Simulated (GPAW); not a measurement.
# A GW chain in GPAW: ZnCl2, part 2 of 2

Wanted: ground state, empty states, screening and self-energy for ZnCl2.

GPAW 26.7.0; LDA and many-body steps on it, plane waves. Known limits of the many-body steps: not at the basis limit; d shell near the gap, gap tends to lie low.

So far. Step 3 (Bands along the symmetry lines): The gap is 4.119 eV, as in the run before at this level. Step 4 (Empty states on the mesh, 10×10×1 mesh, 314 bands): On this mesh the gap is 4.119 eV.

The database entry behind the starting cell has ideal inner coordinates that were not refined, so it need not match the best structure at ambient conditions.

### 5. Screening and self-energy, 10×10×1 mesh, 141 bands, screening to 48 eV

G0W0 replaces the xc potential by the self-energy, built once from these orbitals. Only a window of levels is corrected, while the sums run over the empty bands that the input names.

This step: G0W0 on LDA, plane waves, PAW.

The input, run.py:

```python
import json
import numpy as np
from gpaw.mpi import world
from gpaw.response.g0w0 import G0W0

gw = G0W0('full.gpw',
    filename='gw',
    kpts=[0, 1],
    bands=(11, 15),
    ecut=48,
    nbands=141,
    truncation='2D',
    integrate_gamma='sphere',
    q0_correction=True,
    frequencies={'type': 'nonlinear', 'domega0': 0.15, 'omega2': 15.0},
    eta=0.1,
    nblocksmax=True)
gw.calculate()
res = {mode: {k: v for k, v in r.items() if k != 'sigma_eskwn'}
       for mode, r in gw.all_results.items()}

if world.rank == 0:
    with open('result.json', 'w') as f:
        json.dump(res, f, default=lambda x: x.tolist())
```

Command:

```bash
> mpirun -n 4 gpaw python run.py
```

Numbers of over 12 decimals in the logs are rounded to 6 here.

What it wrote:

```text
Using integrator: PointIntegrator
NonLinearFrequencyDescriptor(from 0.000 to 64.950 eV, 156 points)
Nonperiodic BCs:  [False False  True]
Using integrator: PointIntegrator
NonLinearFrequencyDescriptor(from 0.000 to 64.950 eV, 156 points)
Nonperiodic BCs:  [False False  True]
Applying analytical 2D correction to W:
    Evaluating Gamma point contribution to W on a 13x13x1 grid
  ___  _ _ _
 |   || | | |
 | | || | | |
 |__ ||_____|
 |___|

BZ k-points: Symmetries present (total): 8

  [... matrices ...]
100 k-points: 10 x 10 x 1 Monkhorst-Pack grid + [1/20,1/20,0.000000]
21 k-points in the irreducible part of the Brillouin zone
       k-points in crystal coordinates                weights
   0:     0.00000000    0.00000000    0.00000000          1/100
   1:     0.10000000    0.00000000    0.00000000          4/100
   2:     0.10000000    0.10000000    0.00000000          4/100
   3:     0.20000000    0.00000000    0.00000000          4/100
   4:     0.20000000    0.10000000    0.00000000          8/100
   5:     0.20000000    0.20000000    0.00000000          4/100
   6:     0.30000000    0.00000000    0.00000000          4/100
   7:     0.30000000    0.10000000    0.00000000          8/100
   8:     0.30000000    0.20000000    0.00000000          8/100
   9:     0.30000000    0.30000000    0.00000000          4/100
          ...
  20:     0.50000000    0.50000000    0.00000000          1/100

Distributing spins, k-points and bands (1 x 2 x 4) over 1 process
Number of blocks: 4

Quasi particle states:
k-points (IBZ indices): [0, 1]
Band range: (11, 15)
  [... matrices ...]
Computational parameters:
Plane wave cut-off: 48 eV
Number of bands: 141
Coulomb cutoff: 2D
Broadening: 0.1 eV

fxc modes: GW
Kernel: RPA
Using full-frequency real axis integration
Summing all q:

Calculating screened Coulomb potential
2D Coulomb truncation
NonLinearFrequencyDescriptor(from 0.000 to 64.950 eV, 156 points)
Removing empty qpoint cache files...

Calculating chi0 body with:
    Ground state adapter containing:
    Number of spins: 1
    Number of kpoints: 100
    Number of irreducible kpoints: 21
    Number of completely occupied states: 13
    Number of partially occupied states: 13
    Occupied states memory: 6.998291015625 M / cpu

    Linear response parametrization:
    q_c: [1.3877787807814457e-17, 1.3877787807814457e-17, 0.0]
    Number of frequency points: 156
    Planewave cutoff: 48.0
    Number of bands: 141
    Number of planewaves: 131
    Broadening (eta): 0.1
    comm.size: 4
    kncomm.size: 1
    blockcomm.size: 4

    Memory estimate of potentially large arrays:
        chi0_wGG: 10.212387 M / cpu
Integrating chi0 body.

Symmetries of q_c:
    Direct symmetries (Uq -> q): 8
    Indirect symmetries (TUq -> q): 8
In total 16 allowed symmetries.

  [... matrices ...]
21 groups of equivalent kpoints. 79.0% reduction.

Integral kind: spectral function
Integrating chi0 head and wings.

Symmetries of q_c:
    Direct symmetries (Uq -> q): 8
    Indirect symmetries (TUq -> q): 8
In total 16 allowed symmetries.

  [... matrices ...]
21 groups of equivalent kpoints. 79.0% reduction.

Integral kind: spectral function wings
1098.985654s |

Calculating chi0 body with:
    Ground state adapter containing:
    Number of spins: 1
    Number of kpoints: 100
    Number of irreducible kpoints: 21
    Number of completely occupied states: 13
    Number of partially occupied states: 13
[... the further q-points ...]

Results:
f:      Occupation numbers
eps:     KS-eigenvalues [eV]
vxc:     KS vxc [eV]
exx:     Exact exchange [eV]
sigma:   Self-energies [eV]
dsigma:  Self-energy derivatives
Z:       Renormalization factors
qp:      QP-energies [eV]

k-point 0 (0): (0.000, 0.000, 0.000)                GW
band       f     eps     vxc     exx   sigma  dsigma       Z      qp
                                                                   GW
  11   1.000  -4.823 -19.532 -24.039   2.489  -0.252   0.799  -6.434
  12   1.000  -4.823 -19.532 -24.039   2.489  -0.252   0.799  -6.434
  13   0.000  -0.703 -13.293  -8.584  -2.361  -0.177   0.850   1.292
  14   0.000   0.948 -10.699  -6.083  -2.523  -0.172   0.853   2.733

k-point 1 (1): (0.100, 0.000, 0.000)                GW
band       f     eps     vxc     exx   sigma  dsigma       Z      qp
                                                                   GW
  11   1.000  -4.969 -19.089 -23.635   2.491  -0.254   0.797  -6.608
  12   1.000  -4.822 -19.450 -23.954   2.491  -0.252   0.799  -6.430
  13   0.000  -0.492 -13.554  -8.767  -2.377  -0.182   0.846   1.547
  14   0.000   1.206 -10.852  -6.216  -2.533  -0.173   0.852   2.999
```

Run time: 9.1 min. Hardware: 4 MPI ranks of Arm Neoverse V1, shared host; peak memory 3 GiB; 37 min of CPU time.

Numbers from this step:

| Quantity | Value |
| --- | --- |
| G0W0 gap on the points computed | 7.723 eV |
| least direct G0W0 gap on the computed points | 7.727 eV |
| Z at the valence top | 0.7986 |
| Z at the conduction bottom | 0.8499 |
| starting gap on the mesh | 4.119 eV |
| k of the valence top | 0.1, 0, 0 |
| k of the conduction bottom | 0, 0, 0 |

The gap on the mesh goes from 4.12 eV to 7.72 eV, a correction of +3.60 eV.

Limits: finite bands, cutoff and mesh; d shell near the gap, gap tends to lie low. v1 is the top filled band, c1 the lowest empty one. The levels before and after the correction (eV, zero at the valence-band top of each column):

```
           conduction bottom  valence top
Kohn-Sham               4.12         0.00
     G0W0               7.72         0.00
```

```
                  level  energy (eV)
Kohn-Sham       Γ v2-v1       -0.001
Kohn-Sham          Γ c1        4.119
Kohn-Sham          Γ c2        5.770
Kohn-Sham  (0.1 0 0) v2       -0.147
Kohn-Sham  (0.1 0 0) v1        0.000
Kohn-Sham  (0.1 0 0) c1        4.330
Kohn-Sham  (0.1 0 0) c2        6.028
     G0W0       Γ v2-v1       -0.004
     G0W0          Γ c1        7.723
     G0W0          Γ c2        9.163
     G0W0  (0.1 0 0) v2       -0.178
     G0W0  (0.1 0 0) v1        0.000
     G0W0  (0.1 0 0) c1        7.977
     G0W0  (0.1 0 0) c2        9.429
```

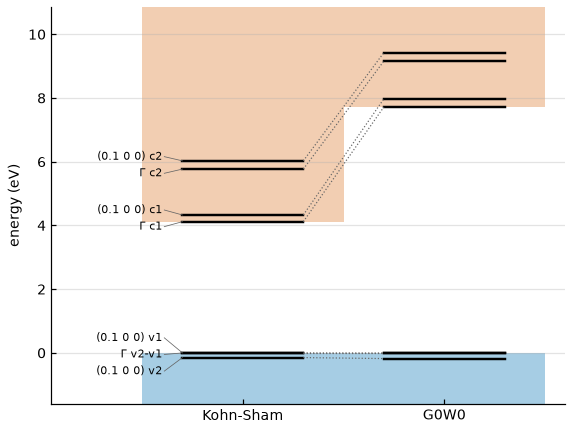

Levels before and after the correction. Shaded: valence and conduction bands.

### 6. Where the time went

Times are wall times on 4 MPI ranks of Arm Neoverse V1, shared host, good to a factor of about two.

```
                          step     time  share  memory (GiB)
                  ground state     19 s    1 %          0.83
bands along the symmetry lines     37 s    3 %          0.97
      empty states on the mesh   12 min   53 %           2.0
     screening and self-energy  9.1 min   42 %           3.0
```

### 7. Summary of results

```
LDA gap              : 4.12 eV, indirect (only 1 meV under the direct gap)
G0W0 gap on the mesh : 7.72 eV
GW settings          : 10×10×1 mesh, 141 bands, screening to 48 eV, full frequency, Hilbert transform
known limits         : not at the basis limit; d shell near the gap, gap tends to lie low
```

In words: G0W0 moves the gap on the mesh from 4.12 eV to 7.72 eV (+3.60 eV), with Z of 0.80 and 0.85 at the edges. Only 2 of the mesh's irreducible points were corrected, so a valley elsewhere could overtake. Bands and cutoff are finite, so the gap is not at the basis limit. The miss can reach some tenths of an eV and take either sign; the mesh is an error of its own. These stock PAW sets were not made for GW. In the G0W0 run levels were corrected at 2 k points alone, so a gap called «on the mesh» is the least over those, and an edge elsewhere would be missed. A d shell, filled or nearly so, lies near the gap. One-shot GW converges very slowly in bands there, not always from below, and on a semilocal start the gap tends to come out low; starts rich in exact exchange can overshoot instead.

[Paths, hosts, dates, memory and timing lines, banners, echoed tables and standing remarks are left out of the program output.]

[Logs are printed without paths, hosts, clocks, repeated set-up lines and the standing remarks that a program may print on its own settings, such as how far it seeks lower states.]

[Runs of the session that timed out or met a known fault of the program may be left out.]

[Hosts, paths, dates, database ids (printed as entryN), source tags and the programs' standing remarks are cut or masked in the printed files.]
